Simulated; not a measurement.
# The crystal structure of RhTe

RhTe (space group P6₃/mmc, No. 194), a = 4.008 Å and c = 5.676 Å. The picture shows the structure after relaxing cell and atoms with r²SCAN with rVV10 dispersion.

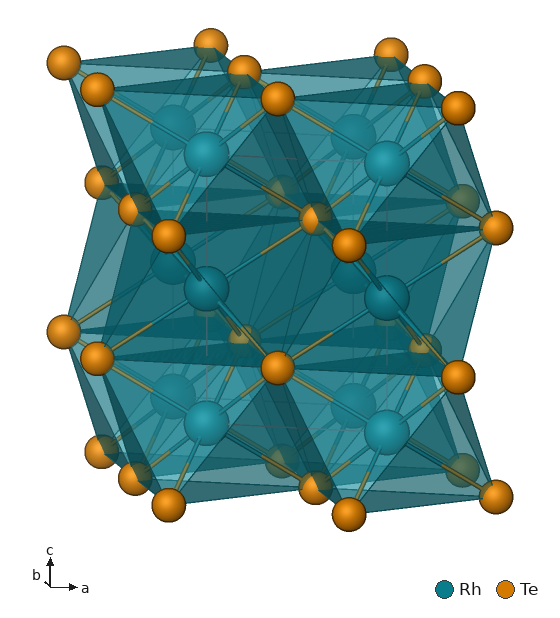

The Rh atoms sit inside the shaded polyhedra. Thin lines mark the conventional cell. Atoms beyond the cell are drawn where they complete the neighbours of those inside.

Each Rh has six Te neighbours, 2.71 Å away, at the corners of an octahedron. The RhTe₆ octahedra share faces, edges and corners with one another. Each Te is bound to six Rh. Taken together, the bonds run through the whole crystal in three dimensions.

The conventional cell holds 2 formula units in 79.0 Å³, which makes a density of 9.69 g/cm³.

Run time: 65 s on 4 threads of Intel Xeon at 2.70GHz, shared host (cell relaxation, r2SCAN+rVV10, TeRh, 4 atoms, k-mesh 12×12×6, cutoff 500 eV).
